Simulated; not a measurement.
# Atoms in TiP

TiP, hexagonal, space group P6₃/mmc (No. 194), a = 3.497 Å and c = 11.685 Å. The picture shows the structure after relaxing cell and atoms with r²SCAN.

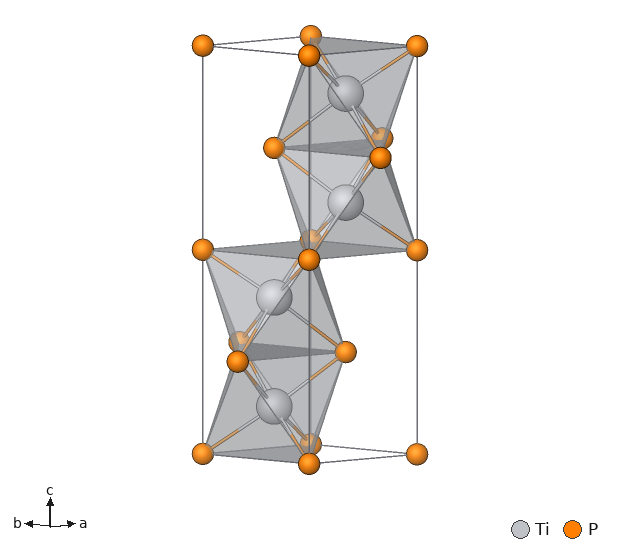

The Ti atoms sit inside the shaded polyhedra. The frame is the conventional cell. Atoms beyond the cell are drawn where they complete the neighbours of those inside.

Around each Ti lie six P, at the corners of an octahedron, 2.43–2.55 Å away. The TiP₆ octahedra share faces, edges and corners with one another. Each P is bound to six Ti. The bonds link all atoms into one three-dimensional net.

The conventional cell holds 4 formula units in 123.8 Å³, which makes a density of 4.23 g/cm³. Whether TiP takes this structure at room conditions isn't tested here.

Run time: 2.8 min on 1 thread of AMD EPYC 7R43 (Zen 3), shared host (cell relaxation, r2SCAN, TiP, 8 atoms, k-mesh 13×13×4, cutoff 500 eV).
